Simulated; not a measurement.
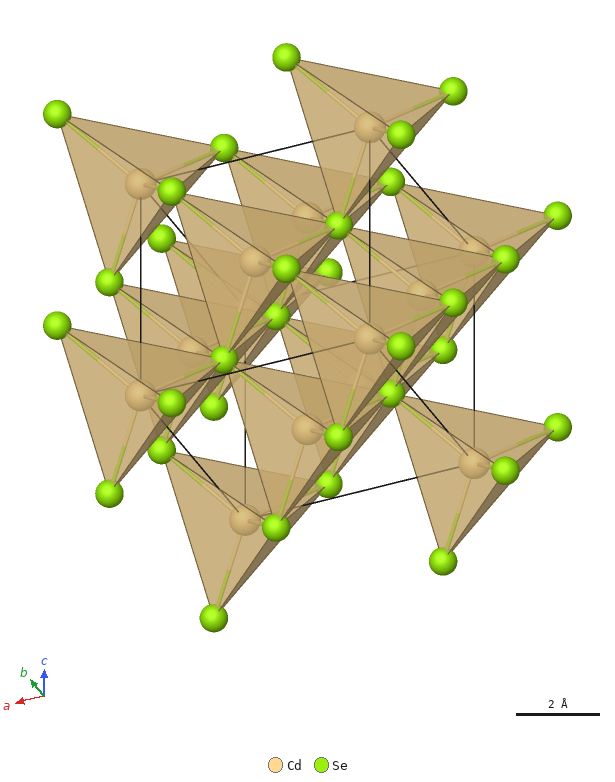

The structure (polyhedral view of the cell 4 times as large as that of the calculation, set on its symmetry axes, seen at an oblique angle; polyhedra are completed across the faces of the cell).

# Elastic-constant calculation of CdSe (part 1 of 2)

- system: CdSe (2 atoms in the cell)
- method: DFT, PBEsol, plane waves, PAW, no spin polarisation

The structure derives from a Materials Project entry.

Input file
```yaml
crystal:
  lattice:
    - [0.0, 3.04132097651, 3.04132097651]
    - [3.04132097651, 0.0, 3.04132097651]
    - [3.04132097651, 3.04132097651, 0.0]
  atoms:
    - { symbol: Cd, position: [0.0, 0.0, 0.0] }
    - { symbol: Se, position: [0.75, 0.75, 0.75] }
  symmetry: { detect: false }
kpoints:
  mp_grid: { grid: [6, 6, 6] }
scf:
  occupations: { method: fixed }
hamiltonian:
  xc: pbesol
  pseudopotentials: { kind: paw }
elastic:
  mode: clamped_ion
  stencil: two_point
  amplitude: 0.008
```

Hardware: 1 thread of Intel Xeon (Sapphire Rapids), 16 GiB of memory available, shared host.

Launch command:
```bash
dft run input.yaml --threads 1 --pin off --max-ram 2560MiB --backend cpu --events-out ev --progress --plain --runs-dir out
```

What the program printed
```
Engine: dft, x86_64-unknown-linux-gnu
Pseudopotentials: kind: paw
Pseudopotential: Cd, paw, valence charge 20, recommended cutoff 420 eV (normal), Cd.paw
Pseudopotential: Se, paw, valence charge 16, recommended cutoff 420 eV (normal), Se.paw
Functional definition: PBEsol
  exchange = pbesol_x
  correlation = pbesol_c
Crystal: 2 atoms, lattice volume = 56.262 Å³
Basis set: ecut = 420 eV, 1067 PW (Γ)
Bands: 22, of which v1, the nominal top of the filled ones, is band 18 counted from 1 (17 counted from 0)
Symmetry: 1 space group operations
k-points: 112 of 216 (time reversal used)
Non-local potential: Cd, projectors of the file, l = 0: 3, l = 1: 2, l = 2: 2, l = 3: 1
Non-local potential: Se, projectors of the file, l = 0: 2, l = 1: 2, l = 2: 3, l = 3: 1
PAW form: soft (Blöchl's): semilocal exchange-correlation on the pseudo side does not see the compensation charge
PAW frozen core: Cd, regenerated for the run's functional, and the local potential with it (the file was generated under x = pbe(κ = 0.804, μ = 0.2195149727645171), c = pbe(β = 0.06672455060314922))
PAW frozen core: Se, regenerated for the run's functional, and the local potential with it (the file was generated under x = pbe(κ = 0.804, μ = 0.2195149727645171), c = pbe(β = 0.06672455060314922))
PAW one-centre angular grid: Cd, 590 points (default); XC on 64 Gauss nodes
PAW one-centre angular grid: Se, 590 points (default); XC on 64 Gauss nodes
Initial density: superposition of atomic densities (neutral atoms: chi_scale 0, normalization atom), corrected by the library's trained network
Initial wavefunctions: pseudopotential atomic-orbital guess
Functional: x = pbesol(κ = 0.804, μ = 0.12345679012345678), c = pbesol(β = 0.046)
SCF iter   1: F=—  HF=-13609.407895 eV  |F-HF|=—  |Δ(HF+E_count)|=         —  Δρ=4.23e-3  dr2=1.20e-2  ethr=1.77e-3  ⟨swp⟩=4.9  Hψ=9115  notcnv=0  defer=211
preconditioner: auto → none  [insulator: Δε(μ)=0.437 eV  Ē_g=12.012 eV  n_scr=14 (ndim 8)  ℏωp=21.0 eV  f_vac=0.202  ε∞_Penn≈4.1]
SCF iter   2: F=—  HF=-13609.404583 eV  |F-HF|=—  |Δ(HF+E_count)|=   3.31e-3  Δρ=1.04e-3  dr2=2.61e-4  ethr=3.35e-5  ⟨swp⟩=2.0  Hψ=4606  notcnv=0  defer=210
SCF iter   3: F=—  HF=-13609.404617 eV  |F-HF|=—  |Δ(HF+E_count)|=   3.39e-5  Δρ=4.71e-4  dr2=6.91e-5  ethr=7.25e-7  ⟨swp⟩=2.0  Hψ=4289  notcnv=0  defer=215
SCF iter   4: F=—  HF=-13609.404654 eV  |F-HF|=—  |Δ(HF+E_count)|=   3.69e-5  Δρ=2.11e-4  dr2=2.15e-5  ethr=1.92e-7  ⟨swp⟩=2.6  Hψ=3320  notcnv=0  defer=24
SCF iter   5: F=—  HF=-13609.404653 eV  |F-HF|=—  |Δ(HF+E_count)|=   4.12e-7  Δρ=4.51e-5  dr2=8.07e-7  ethr=5.98e-8  ⟨swp⟩=2.2  Hψ=2981  notcnv=0
SCF iter   6: F=—  HF=-13609.404653 eV  |F-HF|=—  |Δ(HF+E_count)|=   8.26e-8  Δρ=7.29e-6  dr2=2.97e-8  ethr=2.24e-9  ⟨swp⟩=2.0  Hψ=4032  notcnv=0
SCF iter   7: F=—  HF=-13609.404653 eV  |F-HF|=—  |Δ(HF+E_count)|=   4.57e-8  Δρ=1.93e-6  dr2=1.45e-9  ethr=8.24e-11  ⟨swp⟩=2.0  Hψ=4032  notcnv=0
SCF iter   8: F=—  HF=-13609.404653 eV  |F-HF|=—  |Δ(HF+E_count)|=  6.48e-10  Δρ=6.44e-7  dr2=1.48e-10  ethr=4.02e-12  ⟨swp⟩=2.0  Hψ=4036  notcnv=0
SCF iter   9: F=—  HF=-13609.404653 eV  |F-HF|=—  |Δ(HF+E_count)|=  8.00e-11  Δρ=3.73e-8  dr2=6.06e-13  ethr=4.11e-13 (applied; sched 1.00e-12)  ⟨swp⟩=2.0  Hψ=4032  notcnv=0
SCF iter  10: F=-13609.404653 eV  HF=-13609.404653 eV  |F-HF|=3.64e-12  |Δ(HF+E_count)|=    0.00e0  Δρ=1.03e-8  dr2=7.51e-14  ethr=1.00e-12  ⟨swp⟩=5.9  Hψ=10923  notcnv=0
SCF 1 converged in 10 iterations: F = -13609.404653 eV  dr2 = 7.51e-14
  greatest PAW one-centre occupation: 1.000 electrons in one spin orbital (limit 2), on the Cd atom at site 0 (counted from 0), in its partial waves of l = 0
Crystal: 2 atoms, lattice volume = 55.812 Å³
Initial density: handed on by an earlier stage of this run
Initial wavefunctions: those handed on with the density
iter 1 solved again at ethr=1.57e-7 eV; its pass at ethr=3.10e-3 eV (dr2=5.66e-5 eV) is discarded
SCF iter   1: F=—  HF=-13609.403976 eV  |F-HF|=—  |Δ(HF+E_count)|=         —  Δρ=3.31e-4  dr2=5.83e-5  ethr=1.57e-7  ⟨swp⟩=2.8  Hψ=13414  notcnv=0  defer=198
preconditioner: auto → none  [insulator: Δε(μ)=0.476 eV  Ē_g=12.089 eV  n_scr=14 (ndim 8)  ℏωp=21.1 eV  f_vac=0.193  ε∞_Penn≈4.0]
SCF iter   2: F=—  HF=-13609.403972 eV  |F-HF|=—  |Δ(HF+E_count)|=   3.28e-6  Δρ=1.76e-4  dr2=1.15e-5  ethr=1.57e-7  ⟨swp⟩=2.0  Hψ=3058  notcnv=0  defer=170
SCF iter   3: F=—  HF=-13609.403967 eV  |F-HF|=—  |Δ(HF+E_count)|=   5.56e-6  Δρ=6.53e-5  dr2=2.22e-6  ethr=3.19e-8  ⟨swp⟩=2.1  Hψ=3446  notcnv=0  defer=4
SCF iter   4: F=—  HF=-13609.403963 eV  |F-HF|=—  |Δ(HF+E_count)|=   3.20e-6  Δρ=9.64e-6  dr2=3.23e-8  ethr=6.18e-9  ⟨swp⟩=2.0  Hψ=3472  notcnv=0  defer=3
SCF iter   5: F=—  HF=-13609.403963 eV  |F-HF|=—  |Δ(HF+E_count)|=   1.35e-8  Δρ=2.79e-6  dr2=2.66e-9  ethr=8.97e-11  ⟨swp⟩=2.0  Hψ=4368  notcnv=0  defer=3
SCF iter   6: F=—  HF=-13609.403963 eV  |F-HF|=—  |Δ(HF+E_count)|=  8.15e-10  Δρ=6.22e-7  dr2=1.08e-10  ethr=7.40e-12  ⟨swp⟩=2.0  Hψ=4383  notcnv=0  defer=3
SCF iter   7: F=—  HF=-13609.403963 eV  |F-HF|=—  |Δ(HF+E_count)|=  1.15e-10  Δρ=1.42e-7  dr2=5.48e-12  ethr=3.01e-13 (applied; sched 1.00e-12)  ⟨swp⟩=2.0  Hψ=4032  notcnv=0  defer=3
SCF iter   8: F=-13609.403963 eV  HF=-13609.403963 eV  |F-HF|=5.46e-12  |Δ(HF+E_count)|=  9.09e-12  Δρ=1.47e-8  dr2=9.53e-14  ethr=1.00e-12  ⟨swp⟩=3.0  Hψ=10091  notcnv=0
SCF 2 converged in 8 iterations: F = -13609.403963 eV  dr2 = 9.53e-14
Crystal: 2 atoms, lattice volume = 56.712 Å³
Basis set: ecut = 420 eV, 1091 PW (Γ)
iter 1 solved again at ethr=2.35e-9 eV; its pass at ethr=3.10e-3 eV (dr2=8.46e-7 eV) is discarded
SCF iter   1: F=—  HF=-13609.403273 eV  |F-HF|=—  |Δ(HF+E_count)|=         —  Δρ=2.46e-4  dr2=8.44e-7  ethr=2.35e-9  ⟨swp⟩=2.2  Hψ=11292  notcnv=0  defer=131
preconditioner: auto → none  [insulator: Δε(μ)=0.455 eV  Ē_g=12.016 eV  n_scr=14 (ndim 8)  ℏωp=20.9 eV  f_vac=0.198  ε∞_Penn≈4.0]
SCF iter   2: F=—  HF=-13609.403763 eV  |F-HF|=—  |Δ(HF+E_count)|=   4.90e-4  Δρ=1.23e-4  dr2=2.25e-7  ethr=2.34e-9  ⟨swp⟩=2.1  Hψ=3655  notcnv=0  defer=188
SCF iter   3: F=—  HF=-13609.403910 eV  |F-HF|=—  |Δ(HF+E_count)|=   1.47e-4  Δρ=3.17e-5  dr2=3.06e-8  ethr=6.24e-10  ⟨swp⟩=2.1  Hψ=3478  notcnv=0  defer=207
SCF iter   4: F=—  HF=-13609.403919 eV  |F-HF|=—  |Δ(HF+E_count)|=   9.42e-6  Δρ=4.04e-6  dr2=2.02e-9  ethr=8.49e-11  ⟨swp⟩=2.0  Hψ=4032  notcnv=0  defer=207
SCF iter   5: F=—  HF=-13609.403920 eV  |F-HF|=—  |Δ(HF+E_count)|=   1.21e-7  Δρ=1.10e-6  dr2=4.63e-10  ethr=5.60e-12  ⟨swp⟩=2.0  Hψ=4480  notcnv=0  defer=207
SCF iter   6: F=—  HF=-13609.403920 eV  |F-HF|=—  |Δ(HF+E_count)|=   2.37e-9  Δρ=2.06e-7  dr2=1.99e-11  ethr=1.29e-12  ⟨swp⟩=2.0  Hψ=3343  notcnv=0  defer=207
SCF iter   7: F=—  HF=-13609.403920 eV  |F-HF|=—  |Δ(HF+E_count)|=  1.64e-10  Δρ=5.70e-8  dr2=2.89e-12  ethr=5.53e-14 (applied; sched 1.00e-12)  ⟨swp⟩=2.0  Hψ=3407  notcnv=0  defer=207
SCF iter   8: F=—  HF=-13609.403920 eV  |F-HF|=—  |Δ(HF+E_count)|=  1.46e-11  Δρ=1.34e-8  dr2=2.29e-13  ethr=8.03e-15 (applied; sched 1.00e-12)  ⟨swp⟩=2.0  Hψ=3377  notcnv=0  defer=207
SCF iter   9: F=-13609.403920 eV  HF=-13609.403920 eV  |F-HF|=3.64e-12  |Δ(HF+E_count)|=  5.46e-12  Δρ=7.93e-10  dr2=8.30e-16  ethr=1.00e-12  ⟨swp⟩=4.0  Hψ=7262  notcnv=0
SCF 3 converged in 9 iterations: F = -13609.403920 eV  dr2 = 8.30e-16
iter 1 solved again at ethr=1.58e-7 eV; its pass at ethr=3.10e-3 eV (dr2=5.68e-5 eV) is discarded
SCF iter   1: F=—  HF=-13609.403974 eV  |F-HF|=—  |Δ(HF+E_count)|=         —  Δρ=3.31e-4  dr2=5.83e-5  ethr=1.58e-7  ⟨swp⟩=2.8  Hψ=13348  notcnv=0  defer=201
SCF iter   2: F=—  HF=-13609.403973 eV  |F-HF|=—  |Δ(HF+E_count)|=   1.10e-6  Δρ=1.76e-4  dr2=1.15e-5  ethr=1.58e-7  ⟨swp⟩=2.0  Hψ=3059  notcnv=0  defer=170
SCF iter   3: F=—  HF=-13609.403969 eV  |F-HF|=—  |Δ(HF+E_count)|=   3.82e-6  Δρ=6.54e-5  dr2=2.23e-6  ethr=3.20e-8  ⟨swp⟩=2.1  Hψ=3486  notcnv=0  defer=3
SCF iter   4: F=—  HF=-13609.403963 eV  |F-HF|=—  |Δ(HF+E_count)|=   5.81e-6  Δρ=9.63e-6  dr2=3.22e-8  ethr=6.19e-9  ⟨swp⟩=2.0  Hψ=3472  notcnv=0  defer=1
SCF iter   5: F=—  HF=-13609.403963 eV  |F-HF|=—  |Δ(HF+E_count)|=   1.35e-8  Δρ=2.79e-6  dr2=2.66e-9  ethr=8.96e-11  ⟨swp⟩=2.0  Hψ=4368  notcnv=0  defer=1
SCF iter   6: F=—  HF=-13609.403963 eV  |F-HF|=—  |Δ(HF+E_count)|=  8.04e-10  Δρ=6.23e-7  dr2=1.09e-10  ethr=7.38e-12  ⟨swp⟩=2.0  Hψ=4388  notcnv=0  defer=1
SCF iter   7: F=—  HF=-13609.403963 eV  |F-HF|=—  |Δ(HF+E_count)|=  1.13e-10  Δρ=1.42e-7  dr2=5.47e-12  ethr=3.02e-13 (applied; sched 1.00e-12)  ⟨swp⟩=2.0  Hψ=4032  notcnv=0  defer=1
SCF iter   8: F=-13609.403963 eV  HF=-13609.403963 eV  |F-HF|=7.28e-12  |Δ(HF+E_count)|=  3.64e-12  Δρ=1.45e-8  dr2=9.38e-14  ethr=1.00e-12  ⟨swp⟩=3.0  Hψ=10121  notcnv=0
SCF 4 converged in 8 iterations: F = -13609.403963 eV  dr2 = 9.38e-14
iter 1 solved again at ethr=2.35e-9 eV; its pass at ethr=3.10e-3 eV (dr2=8.46e-7 eV) is discarded
SCF iter   1: F=—  HF=-13609.403273 eV  |F-HF|=—  |Δ(HF+E_count)|=         —  Δρ=2.46e-4  dr2=8.44e-7  ethr=2.35e-9  ⟨swp⟩=2.2  Hψ=11290  notcnv=0  defer=134
SCF iter   2: F=—  HF=-13609.403763 eV  |F-HF|=—  |Δ(HF+E_count)|=   4.90e-4  Δρ=1.23e-4  dr2=2.25e-7  ethr=2.34e-9  ⟨swp⟩=2.1  Hψ=3658  notcnv=0  defer=191
SCF iter   3: F=—  HF=-13609.403910 eV  |F-HF|=—  |Δ(HF+E_count)|=   1.47e-4  Δρ=3.17e-5  dr2=3.05e-8  ethr=6.24e-10  ⟨swp⟩=2.1  Hψ=3478  notcnv=0  defer=207
SCF iter   4: F=—  HF=-13609.403919 eV  |F-HF|=—  |Δ(HF+E_count)|=   9.42e-6  Δρ=4.04e-6  dr2=2.01e-9  ethr=8.48e-11  ⟨swp⟩=2.0  Hψ=4032  notcnv=0  defer=207
SCF iter   5: F=—  HF=-13609.403920 eV  |F-HF|=—  |Δ(HF+E_count)|=   1.21e-7  Δρ=1.10e-6  dr2=4.63e-10  ethr=5.59e-12  ⟨swp⟩=2.0  Hψ=4480  notcnv=0  defer=207
SCF iter   6: F=—  HF=-13609.403920 eV  |F-HF|=—  |Δ(HF+E_count)|=   2.36e-9  Δρ=2.06e-7  dr2=1.99e-11  ethr=1.28e-12  ⟨swp⟩=2.0  Hψ=3343  notcnv=0  defer=207
SCF iter   7: F=—  HF=-13609.403920 eV  |F-HF|=—  |Δ(HF+E_count)|=  1.62e-10  Δρ=5.70e-8  dr2=2.89e-12  ethr=5.52e-14 (applied; sched 1.00e-12)  ⟨swp⟩=2.0  Hψ=3407  notcnv=0  defer=207
SCF iter   8: F=—  HF=-13609.403920 eV  |F-HF|=—  |Δ(HF+E_count)|=  1.46e-11  Δρ=1.34e-8  dr2=2.29e-13  ethr=8.03e-15 (applied; sched 1.00e-12)  ⟨swp⟩=2.0  Hψ=3375  notcnv=0  defer=207
SCF iter   9: F=-13609.403920 eV  HF=-13609.403920 eV  |F-HF|=1.82e-12  |Δ(HF+E_count)|=  1.82e-12  Δρ=7.96e-10  dr2=8.35e-16  ethr=1.00e-12  ⟨swp⟩=4.0  Hψ=7271  notcnv=0
SCF 5 converged in 9 iterations: F = -13609.403920 eV  dr2 = 8.35e-16
iter 1 solved again at ethr=1.58e-7 eV; its pass at ethr=3.10e-3 eV (dr2=5.70e-5 eV) is discarded
SCF iter   1: F=—  HF=-13609.403976 eV  |F-HF|=—  |Δ(HF+E_count)|=         —  Δρ=3.31e-4  dr2=5.83e-5  ethr=1.58e-7  ⟨swp⟩=2.8  Hψ=13350  notcnv=0  defer=197
SCF iter   2: F=—  HF=-13609.403973 eV  |F-HF|=—  |Δ(HF+E_count)|=   2.81e-6  Δρ=1.76e-4  dr2=1.15e-5  ethr=1.58e-7  ⟨swp⟩=2.0  Hψ=3058  notcnv=0  defer=166
SCF iter   3: F=—  HF=-13609.403967 eV  |F-HF|=—  |Δ(HF+E_count)|=   6.67e-6  Δρ=6.54e-5  dr2=2.23e-6  ethr=3.19e-8  ⟨swp⟩=2.1  Hψ=3486  notcnv=0  defer=4
SCF iter   4: F=—  HF=-13609.403963 eV  |F-HF|=—  |Δ(HF+E_count)|=   3.34e-6  Δρ=9.63e-6  dr2=3.23e-8  ethr=6.19e-9  ⟨swp⟩=2.0  Hψ=3472  notcnv=0  defer=1
SCF iter   5: F=—  HF=-13609.403963 eV  |F-HF|=—  |Δ(HF+E_count)|=   1.35e-8  Δρ=2.79e-6  dr2=2.65e-9  ethr=8.96e-11  ⟨swp⟩=2.0  Hψ=4368  notcnv=0  defer=1
SCF iter   6: F=—  HF=-13609.403963 eV  |F-HF|=—  |Δ(HF+E_count)|=  7.93e-10  Δρ=6.22e-7  dr2=1.09e-10  ethr=7.37e-12  ⟨swp⟩=2.0  Hψ=4388  notcnv=0  defer=1
SCF iter   7: F=—  HF=-13609.403963 eV  |F-HF|=—  |Δ(HF+E_count)|=  1.16e-10  Δρ=1.42e-7  dr2=5.48e-12  ethr=3.02e-13 (applied; sched 1.00e-12)  ⟨swp⟩=2.0  Hψ=4032  notcnv=0  defer=1
SCF iter   8: F=-13609.403963 eV  HF=-13609.403963 eV  |F-HF|=1.82e-12  |Δ(HF+E_count)|=    0.00e0  Δρ=1.45e-8  dr2=9.38e-14  ethr=1.00e-12  ⟨swp⟩=3.0  Hψ=10151  notcnv=0
SCF 6 converged in 8 iterations: F = -13609.403963 eV  dr2 = 9.38e-14
iter 1 solved again at ethr=2.35e-9 eV; its pass at ethr=3.10e-3 eV (dr2=8.46e-7 eV) is discarded
SCF iter   1: F=—  HF=-13609.403273 eV  |F-HF|=—  |Δ(HF+E_count)|=         —  Δρ=2.46e-4  dr2=8.44e-7  ethr=2.35e-9  ⟨swp⟩=2.2  Hψ=11291  notcnv=0  defer=134
SCF iter   2: F=—  HF=-13609.403763 eV  |F-HF|=—  |Δ(HF+E_count)|=   4.90e-4  Δρ=1.23e-4  dr2=2.25e-7  ethr=2.34e-9  ⟨swp⟩=2.2  Hψ=3661  notcnv=0  defer=188
SCF iter   3: F=—  HF=-13609.403910 eV  |F-HF|=—  |Δ(HF+E_count)|=   1.47e-4  Δρ=3.17e-5  dr2=3.06e-8  ethr=6.24e-10  ⟨swp⟩=2.1  Hψ=3478  notcnv=0  defer=208
SCF iter   4: F=—  HF=-13609.403919 eV  |F-HF|=—  |Δ(HF+E_count)|=   9.42e-6  Δρ=4.04e-6  dr2=2.02e-9  ethr=8.49e-11  ⟨swp⟩=2.1  Hψ=4032  notcnv=0  defer=208
SCF iter   5: F=—  HF=-13609.403920 eV  |F-HF|=—  |Δ(HF+E_count)|=   1.21e-7  Δρ=1.10e-6  dr2=4.63e-10  ethr=5.61e-12  ⟨swp⟩=2.0  Hψ=4480  notcnv=0  defer=208
SCF iter   6: F=—  HF=-13609.403920 eV  |F-HF|=—  |Δ(HF+E_count)|=   2.37e-9  Δρ=2.07e-7  dr2=2.00e-11  ethr=1.29e-12  ⟨swp⟩=2.0  Hψ=3343  notcnv=0  defer=208
SCF iter   7: F=—  HF=-13609.403920 eV  |F-HF|=—  |Δ(HF+E_count)|=  1.69e-10  Δρ=5.71e-8  dr2=2.89e-12  ethr=5.55e-14 (applied; sched 1.00e-12)  ⟨swp⟩=2.0  Hψ=3407  notcnv=0  defer=208
SCF iter   8: F=—  HF=-13609.403920 eV  |F-HF|=—  |Δ(HF+E_count)|=  7.28e-12  Δρ=1.35e-8  dr2=2.31e-13  ethr=8.04e-15 (applied; sched 1.00e-12)  ⟨swp⟩=2.0  Hψ=3377  notcnv=0  defer=208
SCF iter   9: F=-13609.403920 eV  HF=-13609.403920 eV  |F-HF|=0.00e0  |Δ(HF+E_count)|=    0.00e0  Δρ=7.95e-10  dr2=8.32e-16  ethr=1.00e-12  ⟨swp⟩=4.0  Hψ=7267  notcnv=0
SCF 7 converged in 9 iterations: F = -13609.403920 eV  dr2 = 8.32e-16
Crystal: 2 atoms, lattice volume = 56.261 Å³
Basis set: ecut = 420 eV, 1075 PW (Γ)
iter 1 solved again at ethr=1.43e-7 eV; its pass at ethr=3.10e-3 eV (dr2=5.16e-5 eV) is discarded
SCF iter   1: F=—  HF=-13609.404122 eV  |F-HF|=—  |Δ(HF+E_count)|=         —  Δρ=2.43e-4  dr2=3.11e-5  ethr=1.43e-7  ⟨swp⟩=2.7  Hψ=12486  notcnv=0  defer=221
preconditioner: auto → none  [insulator: Δε(μ)=0.468 eV  Ē_g=12.051 eV  n_scr=14 (ndim 8)  ℏωp=21.0 eV  f_vac=0.196  ε∞_Penn≈4.0]
SCF iter   2: F=—  HF=-13609.404156 eV  |F-HF|=—  |Δ(HF+E_count)|=   3.49e-5  Δρ=1.03e-4  dr2=2.35e-6  ethr=8.63e-8  ⟨swp⟩=2.0  Hψ=3373  notcnv=0  defer=113
SCF iter   3: F=—  HF=-13609.404156 eV  |F-HF|=—  |Δ(HF+E_count)|=   8.18e-7  Δρ=3.01e-5  dr2=1.97e-7  ethr=6.54e-9  ⟨swp⟩=2.1  Hψ=3528  notcnv=0  defer=4
SCF iter   4: F=—  HF=-13609.404157 eV  |F-HF|=—  |Δ(HF+E_count)|=   1.57e-6  Δρ=3.80e-6  dr2=3.41e-9  ethr=5.49e-10  ⟨swp⟩=2.0  Hψ=3472  notcnv=0  defer=4
SCF iter   5: F=—  HF=-13609.404157 eV  |F-HF|=—  |Δ(HF+E_count)|=   1.89e-8  Δρ=7.79e-7  dr2=4.42e-10  ethr=9.48e-12  ⟨swp⟩=2.1  Hψ=4342  notcnv=0  defer=4
SCF iter   6: F=—  HF=-13609.404157 eV  |F-HF|=—  |Δ(HF+E_count)|=  1.15e-10  Δρ=2.36e-7  dr2=2.56e-11  ethr=1.23e-12  ⟨swp⟩=2.0  Hψ=4032  notcnv=0  defer=4
SCF iter   7: F=—  HF=-13609.404157 eV  |F-HF|=—  |Δ(HF+E_count)|=    0.00e0  Δρ=9.90e-8  dr2=4.57e-12  ethr=7.11e-14 (applied; sched 1.00e-12)  ⟨swp⟩=3.0  Hψ=4480  notcnv=0  defer=4
SCF iter   8: F=—  HF=-13609.404157 eV  |F-HF|=—  |Δ(HF+E_count)|=  1.82e-12  Δρ=1.70e-8  dr2=1.19e-13  ethr=1.27e-14 (applied; sched 1.00e-12)  ⟨swp⟩=2.0  Hψ=3360  notcnv=0  defer=4
SCF iter   9: F=-13609.404157 eV  HF=-13609.404157 eV  |F-HF|=7.28e-12  |Δ(HF+E_count)|=  9.09e-12  Δρ=3.62e-9  dr2=5.52e-15  ethr=1.00e-12  ⟨swp⟩=4.0  Hψ=7606  notcnv=0
SCF 8 converged in 9 iterations: F = -13609.404157 eV  dr2 = 5.52e-15
iter 1 solved again at ethr=6.66e-10 eV; its pass at ethr=3.10e-3 eV (dr2=2.40e-7 eV) is discarded
```

The run behind this (2 atoms in its input) took 93 s on one thread of Intel Xeon Platinum 8488C (Sapphire Rapids). The machine was shared, and the program was a development build.
